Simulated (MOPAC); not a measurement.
**C4H6 (1-butyne) at PM6-DH+**

Wanted: a geometry optimisation of C4H6 (1-butyne). 

Program for the calculation: MOPAC 23.2.5.

2 further runs of the same task are left out: 2 set aside as unsound or not needed.

**The experiment to reproduce.**

Active Thermochemical Tables quotes, for the gas at 298.15 K: heat of formation 39.5 kcal/mol.

The results are compared with them further down.

**1. The molecule**

C4H6: 10 atoms, total charge 0, spin state singlet. As SMILES, `C#CCC`. All atoms were displaced at random from a relaxed shape. The run starts from this shape.

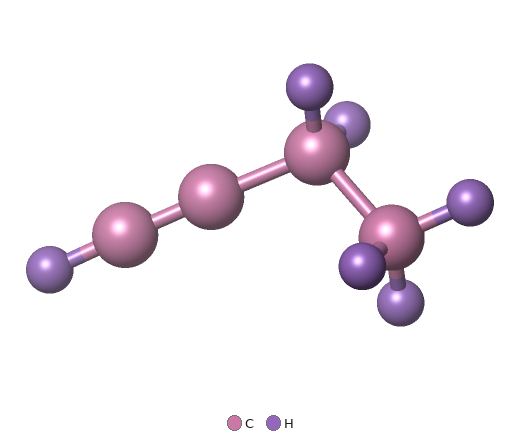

Viewed from a chosen angle; carbon pink, hydrogen purple.

**2. A geometry optimisation at PM6-DH+**

File job.mop:

```
CYCLES=300 DISP GRADIENTS EF MULLIK GNORM=0.02 PM6-DH+ THREADS=1 AUX(PRECISION=6)
C4H6 optimise

C     -0.711268     1.673219    -1.360432
C     -0.045872     0.883054    -0.755404
C      0.738830    -0.081616     0.025448
C     -0.191645    -0.971223     0.875973
H     -1.308015     2.348653    -1.922588
H      1.297546    -0.698236    -0.701856
H      1.415953     0.462065     0.653860
H      0.417871    -1.692257     1.428573
H     -0.754247    -0.387132     1.547148
H     -0.857827    -1.545552     0.222530
```

Launch:

```
$ mopac job.mop
```

job.out:

```text
MOPAC v23.2.5
PM6-DH+ CALCULATION RESULTS

 *  PM6-DH+    - CORRECT DISPERSION AND HYDROGEN BOND TERMS USING PM6-DH+
 *  EF         - USE EF ROUTINE FOR MINIMUM SEARCH
 *  THREADS=1  - MULTI-THREADING NOT USED
 *  CYCLES=    - DO A MAXIMUM OF 300 STEPS
 *  GNORM      - EXIT WHEN GRADIENT NORM DROPS BELOW 0.020
 *  AUX        - OUTPUT AUXILIARY INFORMATION
 *  GRADIENTS  - ALL GRADIENTS TO BE PRINTED
 *  DISP       - PRINT DISPERSION AND HYDROGEN BOND ENERGIES
 *  MULLIK     - THE MULLIKEN ANALYSIS TO BE PERFORMED
CYCLES=300 DISP GRADIENTS EF MULLIK GNORM=0.02 PM6-DH+ THREADS=1 AUX(PRECISION=6)
 C4H6 optimise

   ATOM   CHEMICAL          X               Y               Z
  NUMBER   SYMBOL      (ANGSTROMS)     (ANGSTROMS)     (ANGSTROMS)

     1       C         -0.71126800  *   1.67321900  *  -1.36043200  *
     2       C         -0.04587200  *   0.88305400  *  -0.75540400  *
     3       C          0.73883000  *  -0.08161600  *   0.02544800  *
     4       C         -0.19164500  *  -0.97122300  *   0.87597300  *
     5       H         -1.30801500  *   2.34865300  *  -1.92258800  *
     6       H          1.29754600  *  -0.69823600  *  -0.70185600  *
     7       H          1.41595300  *   0.46206500  *   0.65386000  *
     8       H          0.41787100  *  -1.69225700  *   1.42857300  *
     9       H         -0.75424700  *  -0.38713200  *   1.54714800  *
    10       H         -0.85782700  *  -1.54555200  *   0.22253000  *

          CARTESIAN COORDINATES

    NO.       ATOM           X           Y           Z

     1         C         -0.7113      1.6732     -1.3604
     2         C         -0.0459      0.8831     -0.7554
     3         C          0.7388     -0.0816      0.0254
     4         C         -0.1916     -0.9712      0.8760
     5         H         -1.3080      2.3487     -1.9226
     6         H          1.2975     -0.6982     -0.7019
     7         H          1.4160      0.4621      0.6539
     8         H          0.4179     -1.6923      1.4286
     9         H         -0.7542     -0.3871      1.5471
    10         H         -0.8578     -1.5456      0.2225

 "Third-Generation Hydrogen-Bonding Corrections for Semiempirical QM Methods and Force Fields"

           Empirical Formula: C4 H6  =    10 atoms

      MOLECULAR POINT GROUP   :   Cs

      RHF CALCULATION, NO. OF DOUBLY OCCUPIED LEVELS = 11

          Geometry optimization using EF

          DIAGONAL MATRIX USED AS START HESSIAN

 CYCLE:     1 TIME:   0.000 TIME LEFT:  2.00D  GRAD.:    84.474 HEAT:  43.06042
 CYCLE:     2 TIME:   0.008 TIME LEFT:  2.00D  GRAD.:    33.793 HEAT:  41.90727
 CYCLE:     3 TIME:   0.000 TIME LEFT:  2.00D  GRAD.:    42.305 HEAT:  41.49149
 CYCLE:     4 TIME:   0.000 TIME LEFT:  2.00D  GRAD.:    71.130 HEAT:  41.48621
 CYCLE:     5 TIME:   0.008 TIME LEFT:  2.00D  GRAD.:    21.448 HEAT:  41.01592
 CYCLE:     6 TIME:   0.000 TIME LEFT:  2.00D  GRAD.:     8.347 HEAT:  40.91364
 CYCLE:     7 TIME:   0.000 TIME LEFT:  2.00D  GRAD.:    10.703 HEAT:  40.89448
 CYCLE:     8 TIME:   0.000 TIME LEFT:  2.00D  GRAD.:     7.338 HEAT:  40.85427
 CYCLE:     9 TIME:   0.008 TIME LEFT:  2.00D  GRAD.:     5.100 HEAT:  40.83532
 CYCLE:    10 TIME:   0.000 TIME LEFT:  2.00D  GRAD.:     2.833 HEAT:  40.82011
 CYCLE:    11 TIME:   0.000 TIME LEFT:  2.00D  GRAD.:     2.919 HEAT:  40.81849
 CYCLE:    12 TIME:   0.000 TIME LEFT:  2.00D  GRAD.:     1.637 HEAT:  40.81520
 CYCLE:    13 TIME:   0.000 TIME LEFT:  2.00D  GRAD.:     1.591 HEAT:  40.81460
 CYCLE:    14 TIME:   0.008 TIME LEFT:  2.00D  GRAD.:     0.775 HEAT:  40.81306
 CYCLE:    15 TIME:   0.000 TIME LEFT:  2.00D  GRAD.:     0.617 HEAT:  40.81197
 CYCLE:    16 TIME:   0.000 TIME LEFT:  2.00D  GRAD.:     0.706 HEAT:  40.81112
 CYCLE:    17 TIME:   0.000 TIME LEFT:  2.00D  GRAD.:     0.516 HEAT:  40.81050
 CYCLE:    18 TIME:   0.008 TIME LEFT:  2.00D  GRAD.:     0.623 HEAT:  40.80968
 CYCLE:    19 TIME:   0.000 TIME LEFT:  2.00D  GRAD.:     0.773 HEAT:  40.80876
 CYCLE:    20 TIME:   0.000 TIME LEFT:  2.00D  GRAD.:     0.654 HEAT:  40.80812
 CYCLE:    21 TIME:   0.000 TIME LEFT:  2.00D  GRAD.:     0.408 HEAT:  40.80774
 CYCLE:    22 TIME:   0.008 TIME LEFT:  2.00D  GRAD.:     0.389 HEAT:  40.80748
 CYCLE:    23 TIME:   0.000 TIME LEFT:  2.00D  GRAD.:     0.440 HEAT:  40.80723
 CYCLE:    24 TIME:   0.000 TIME LEFT:  2.00D  GRAD.:     0.358 HEAT:  40.80702
 CYCLE:    25 TIME:   0.000 TIME LEFT:  2.00D  GRAD.:     0.187 HEAT:  40.80684
 CYCLE:    26 TIME:   0.000 TIME LEFT:  2.00D  GRAD.:     0.150 HEAT:  40.80678
 CYCLE:    27 TIME:   0.008 TIME LEFT:  2.00D  GRAD.:     0.117 HEAT:  40.80673
 CYCLE:    28 TIME:   0.000 TIME LEFT:  2.00D  GRAD.:     0.088 HEAT:  40.80671
 CYCLE:    29 TIME:   0.000 TIME LEFT:  2.00D  GRAD.:     0.087 HEAT:  40.80668
 CYCLE:    30 TIME:   0.000 TIME LEFT:  2.00D  GRAD.:     0.059 HEAT:  40.80667
 CYCLE:    31 TIME:   0.008 TIME LEFT:  2.00D  GRAD.:     0.137 HEAT:  40.80668
 CYCLE:    32 TIME:   0.000 TIME LEFT:  2.00D  GRAD.:     0.038 HEAT:  40.80666
 CYCLE:    33 TIME:   0.000 TIME LEFT:  2.00D  GRAD.:     0.035 HEAT:  40.80666
 CYCLE:    34 TIME:   0.000 TIME LEFT:  2.00D  GRAD.:     0.036 HEAT:  40.80666
 CYCLE:    35 TIME:   0.000 TIME LEFT:  2.00D  GRAD.:     0.036 HEAT:  40.80666
 CYCLE:    36 TIME:   0.008 TIME LEFT:  2.00D  GRAD.:     0.140 HEAT:  40.80667
 CYCLE:    37 TIME:   0.000 TIME LEFT:  2.00D  GRAD.:     0.077 HEAT:  40.80664
 CYCLE:    38 TIME:   0.000 TIME LEFT:  2.00D  GRAD.:     0.068 HEAT:  40.80662
 CYCLE:    39 TIME:   0.000 TIME LEFT:  2.00D  GRAD.:     0.059 HEAT:  40.80660
 CYCLE:    40 TIME:   0.008 TIME LEFT:  2.00D  GRAD.:     0.034 HEAT:  40.80660
 CYCLE:    41 TIME:   0.000 TIME LEFT:  2.00D  GRAD.:     0.036 HEAT:  40.80660
 CYCLE:    42 TIME:   0.000 TIME LEFT:  2.00D  GRAD.:     0.032 HEAT:  40.80659
 CYCLE:    43 TIME:   0.000 TIME LEFT:  2.00D  GRAD.:     0.194 HEAT:  40.80670
 CYCLE:    44 TIME:   0.008 TIME LEFT:  2.00D  GRAD.:     0.040 HEAT:  40.80659
 CYCLE:    45 TIME:   0.000 TIME LEFT:  2.00D  GRAD.:     0.056 HEAT:  40.80662
 CYCLE:    46 TIME:   0.000 TIME LEFT:  2.00D  GRAD.:     0.031 HEAT:  40.80660
 CYCLE:    47 TIME:   0.000 TIME LEFT:  2.00D  GRAD.:     0.031 HEAT:  40.80659
 CYCLE:    48 TIME:   0.000 TIME LEFT:  2.00D  GRAD.:     0.056 HEAT:  40.80660
 CYCLE:    49 TIME:   0.008 TIME LEFT:  2.00D  GRAD.:     0.040 HEAT:  40.80659
 CYCLE:    50 TIME:   0.000 TIME LEFT:  2.00D  GRAD.:     0.048 HEAT:  40.80659

 HEAT OF FORMATION IS ESSENTIALLY STATIONARY

 -------------------------------------------------------------------------------
 CYCLES=300 DISP GRADIENTS EF MULLIK GNORM=0.02 PM6-DH+ THREADS=1 AUX(PRECISION=6)
 C4H6 optimise

     GEOMETRY OPTIMISED USING EIGENVECTOR FOLLOWING (EF).
     SCF FIELD WAS ACHIEVED

                              PM6-DH+ CALCULATION

          FINAL HEAT OF FORMATION =         40.80659 KCAL/MOL =     170.73479 KJ/MOL

          TOTAL ENERGY            =     -13149.62580 KCAL/MOL = ELECTRONIC ENERGY + CORE-CORE REPULSION
          ENERGY OF ATOMS         =      13178.78426 KCAL/MOL
                              SUM =         29.15846 KCAL/MOL
          DISPERSION ENERGY       =         -0.35187 KCAL/MOL
                              SUM =         28.80659 KCAL/MOL = FINAL HEAT OF FORMATION

     *    WARNING - An energy term is incorrect or missing!

     *    FINAL HEAT OF FORMATION     =     40.80660 KCAL/MOL
     *    SUM OF CONTRIBUTIONS TO HoF =     28.80659 KCAL/MOL
     *                     DIFFERENCE =     12.00000 KCAL/MOL

          TOTAL ENERGY            =       -570.22174 EV
          ELECTRONIC ENERGY       =      -1902.11415 EV
          CORE-CORE REPULSION     =       1331.89241 EV
          COSMO AREA              =        107.20 SQUARE ANGSTROMS
          COSMO VOLUME            =         90.12 CUBIC ANGSTROMS

          GRADIENT NORM           =          0.04846          =       0.01532 PER ATOM
          IONIZATION POTENTIAL    =         10.619183 EV
          HOMO LUMO ENERGIES (EV) =        -10.619  1.834
          NO. OF FILLED LEVELS    =         11
          MOLECULAR WEIGHT        =         54.0914         POINT GROUP:  Cs

          MOLECULAR DIMENSIONS (Angstroms)

            Atom       Atom       Distance
            H     8    H     5     5.52838
            H     9    H     6     3.05833
            H     7    H    10     2.88749

          SCF CALCULATIONS        =         55

          WALL-CLOCK TIME         =      0.102 SECONDS
          COMPUTATION TIME        =      0.054 SECONDS

       FINAL  POINT  AND  DERIVATIVES

   PARAMETER     ATOM    TYPE            VALUE        GRADIENT
      1          1  C    CARTESIAN X    -0.709386     -0.011058  KCAL/ANGSTROM
      2          1  C    CARTESIAN Y     1.677580     -0.006293  KCAL/ANGSTROM
      3          1  C    CARTESIAN Z    -1.376003     -0.003519  KCAL/ANGSTROM
      4          2  C    CARTESIAN X    -0.063058      0.004116  KCAL/ANGSTROM
      5          2  C    CARTESIAN Y     0.880051     -0.024262  KCAL/ANGSTROM
      6          2  C    CARTESIAN Z    -0.745142     -0.025239  KCAL/ANGSTROM
      7          3  C    CARTESIAN X     0.713149     -0.001026  KCAL/ANGSTROM
      8          3  C    CARTESIAN Y    -0.073613      0.005334  KCAL/ANGSTROM
      9          3  C    CARTESIAN Z     0.010642      0.003963  KCAL/ANGSTROM
     10          4  C    CARTESIAN X    -0.173713      0.016895  KCAL/ANGSTROM
     11          4  C    CARTESIAN Y    -0.980275      0.009296  KCAL/ANGSTROM
     12          4  C    CARTESIAN Z     0.867111      0.009288  KCAL/ANGSTROM
     13          5  H    CARTESIAN X    -1.261742     -0.012512  KCAL/ANGSTROM
     14          5  H    CARTESIAN Y     2.360047      0.001083  KCAL/ANGSTROM
     15          5  H    CARTESIAN Z    -1.916886     -0.005249  KCAL/ANGSTROM
     16          6  H    CARTESIAN X     1.329148      0.003581  KCAL/ANGSTROM
     17          6  H    CARTESIAN Y    -0.692093      0.001917  KCAL/ANGSTROM
     18          6  H    CARTESIAN Z    -0.683838      0.006681  KCAL/ANGSTROM
     19          7  H    CARTESIAN X     1.443093     -0.001169  KCAL/ANGSTROM
     20          7  H    CARTESIAN Y     0.465522      0.006516  KCAL/ANGSTROM
     21          7  H    CARTESIAN Z     0.659483      0.004169  KCAL/ANGSTROM
     22          8  H    CARTESIAN X     0.427049      0.003940  KCAL/ANGSTROM
     23          8  H    CARTESIAN Y    -1.697488      0.005556  KCAL/ANGSTROM
     24          8  H    CARTESIAN Z     1.436829      0.005769  KCAL/ANGSTROM
     25          9  H    CARTESIAN X    -0.768275     -0.003012  KCAL/ANGSTROM
     26          9  H    CARTESIAN Y    -0.398925     -0.002897  KCAL/ANGSTROM
     27          9  H    CARTESIAN Z     1.582825      0.001724  KCAL/ANGSTROM
     28         10  H    CARTESIAN X    -0.878410      0.000242  KCAL/ANGSTROM
     29         10  H    CARTESIAN Y    -1.550592      0.003751  KCAL/ANGSTROM
     30         10  H    CARTESIAN Z     0.249285      0.002415  KCAL/ANGSTROM

   ATOM   CHEMICAL          X               Y               Z
  NUMBER   SYMBOL      (ANGSTROMS)     (ANGSTROMS)     (ANGSTROMS)

     1       C         -0.70938581  *   1.67758027  *  -1.37600286  *
     2       C         -0.06305844  *   0.88005051  *  -0.74514173  *
     3       C          0.71314928  *  -0.07361261  *   0.01064166  *
     4       C         -0.17371330  *  -0.98027453  *   0.86711121  *
     5       H         -1.26174167  *   2.36004664  *  -1.91688648  *
     6       H          1.32914772  *  -0.69209262  *  -0.68383802  *
     7       H          1.44309339  *   0.46552250  *   0.65948285  *
     8       H          0.42704854  *  -1.69748805  *   1.43682906  *
     9       H         -0.76827509  *  -0.39892450  *   1.58282497  *
    10       H         -0.87841019  *  -1.55059190  *   0.24928459  *

                             CARTESIAN COORDINATES

   1    C       -0.709385808     1.677580272    -1.376002856
   2    C       -0.063058436     0.880050514    -0.745141735
   3    C        0.713149278    -0.073612611     0.010641656
   4    C       -0.173713296    -0.980274526     0.867111212
   5    H       -1.261741674     2.360046637    -1.916886480
   6    H        1.329147724    -0.692092617    -0.683838023
   7    H        1.443093388     0.465522497     0.659482854
   8    H        0.427048542    -1.697488046     1.436829055
   9    H       -0.768275089    -0.398924502     1.582824968
  10    H       -0.878410188    -1.550591898     0.249284591

           Empirical Formula: C4 H6  =    10 atoms

      MOLECULAR POINT GROUP   :   Cs

                  EIGENVALUES
 -28.06522 -25.83696 -22.51965 -18.26134 -15.63419 -15.47921 -13.95624 -12.81382
 -12.64910 -10.78102 -10.61918   1.83370   1.91500   4.02643   4.34050   5.25823
   5.65390   5.84855   5.86981   6.50220   6.64665   7.22574

              NET ATOMIC CHARGES AND DIPOLE CONTRIBUTIONS

  ATOM NO.   TYPE          CHARGE      No. of ELECS.   s-Pop       p-Pop
    1          C          -0.279872        4.2799     1.14851     3.13137
    2          C          -0.033248        4.0332     1.12176     2.91148
    3          C          -0.197186        4.1972     1.06328     3.13390
    4          C          -0.448055        4.4481     1.08152     3.36653
    5          H           0.196423        0.8036     0.80358
    6          H           0.151736        0.8483     0.84826
    7          H           0.151750        0.8482     0.84825
    8          H           0.148062        0.8519     0.85194
    9          H           0.155217        0.8448     0.84478
   10          H           0.155172        0.8448     0.84483
 DIPOLE           X         Y         Z       TOTAL
 POINT-CHG.     0.568    -0.815     0.654     1.190
 HYBRID        -0.073     0.054    -0.041     0.099
 SUM            0.495    -0.761     0.613     1.096

          ATOMIC ORBITAL ELECTRON POPULATIONS

     Atom    s        px        py        pz
    1  C   1.14851   1.03836   1.04546   1.04754
    2  C   1.12176   0.97635   0.96712   0.96801
    3  C   1.06328   1.03833   1.03133   1.06425
    4  C   1.08152   1.12464   1.11643   1.12546
    5  H   0.80358
    6  H   0.84826
    7  H   0.84825
    8  H   0.85194
    9  H   0.84478
   10  H   0.84483

           MULLIKEN POPULATION ANALYSIS

        MULLIKEN POPULATIONS AND CHARGES

      NO.  ATOM   POPULATION      CHARGE
        1    C     4.328739     -0.328739
        2    C     4.041713     -0.041713
        3    C     4.282805     -0.282805
        4    C     4.577096     -0.577096
        5    H     0.745678      0.254322
        6    H     0.806704      0.193296
        7    H     0.806699      0.193301
        8    H     0.809794      0.190206
        9    H     0.800362      0.199638
       10    H     0.800409      0.199591

          Chemical-Potential Equalization

          Energy                    =  -1.0625973754870275   kcal/mol
          Pot(1)                    =   0.0557987127005809   eV
          Dipole correction(1)      =   0.0077582365246196   au

 *                    *
 * JOB ENDED NORMALLY *
 *                    *

 TOTAL JOB TIME:             0.11 SECONDS

 == MOPAC DONE ==
```

Wall time 0.12 s (1 thread of AMD EPYC 9R14 (Zen 4), shared host).

The path in brief:

| step | energy from the first frame kept (eV) | largest force (eV/Å) |
| --- | --- | --- |
| 0 | 0.0000 | 1.8361 |
| 2 | -0.0680 | 1.0606 |
| 4 | -0.0887 | 0.6004 |
| 6 | -0.0939 | 0.2636 |
| 8 | -0.0965 | 0.1236 |
| 10 | -0.0972 | 0.0679 |
| 12 | -0.0974 | 0.0375 |
| 14 | -0.0975 | 0.0150 |
| 16 | -0.0976 | 0.0145 |
| 18 | -0.0976 | 0.0173 |
| 20 | -0.0977 | 0.0113 |
| 22 | -0.0977 | 0.0091 |
| 24 | -0.0977 | 0.0040 |
| 26 | -0.0977 | 0.0028 |
| 28 | -0.0977 | 0.0017 |
| 30 | -0.0977 | 0.0031 |
| 32 | -0.0977 | 0.0008 |
| 34 | -0.0977 | 0.0008 |
| 36 | -0.0977 | 0.0016 |
| 38 | -0.0977 | 0.0015 |
| 40 | -0.0977 | 0.0011 |
| 42 | -0.0977 | 0.0055 |
| 44 | -0.0977 | 0.0014 |
| 46 | -0.0977 | 0.0009 |
| 48 | -0.0977 | 0.0009 |
| 49 | -0.0977 | 0.0015 |

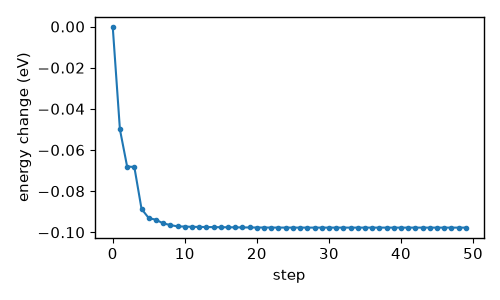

Energy along the run.

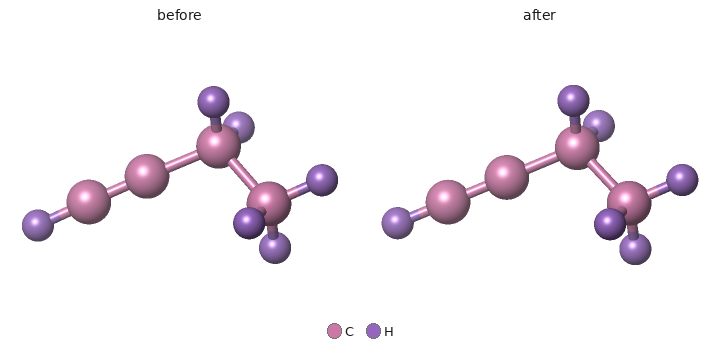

Before and after, at one scale.

After the run. Bond lengths: C1–C2 1.205 Å, C2–C3 1.443 Å, C3–C4 1.530 Å, C1–H5 1.031 Å, C3–H6 1.115 Å, C3–H7 1.116 Å, C4–H8 1.095 Å, C4–H9 1.097 Å, C4–H10 1.097 Å. Some angles: C1–C2–C3 179.9°, C2–C3–C4 111.9°, C2–C1–H5 179.9°, C2–C3–H6 109.7°, C2–C3–H7 109.7°, C4–C3–H6 109.9°, C4–C3–H7 109.9°, C3–C4–H8 111.2°, C3–C4–H9 111.4°, C3–C4–H10 111.4°.

**3. What came out**

Level: PM6-DH+.

| quantity | value |
| --- | --- |
| total energy at the end | -20.95526 Eh |
| dipole moment | 1.10 D |
| HOMO energy | -10.62 eV |
| LUMO energy | 1.83 eV |
| HOMO–LUMO gap | 12.45 eV |
| dispersion energy | -1.47 kJ/mol |
| heat of formation | 40.8 kcal/mol |

At the final geometry: Bond lengths: C1–C2 1.205 Å, C2–C3 1.443 Å, C3–C4 1.530 Å, C1–H5 1.031 Å, C3–H6 1.115 Å, C3–H7 1.116 Å, C4–H8 1.095 Å, C4–H9 1.097 Å, C4–H10 1.097 Å. Some angles: C1–C2–C3 179.9°, C2–C3–C4 111.9°, C2–C1–H5 179.9°, C2–C3–H6 109.7°, C2–C3–H7 109.7°, C4–C3–H6 109.9°, C4–C3–H7 109.9°, C3–C4–H8 111.2°, C3–C4–H9 111.4°, C3–C4–H10 111.4°. The optimisation took 49 steps and changed the energy by -0.098 eV. Mulliken charges run from -0.58 on C4 to +0.25 on H5. The measured heat of formation at 298 K is 39.5 kcal/mol (Active Thermochemical Tables); the method is off by +1.3 kcal/mol.
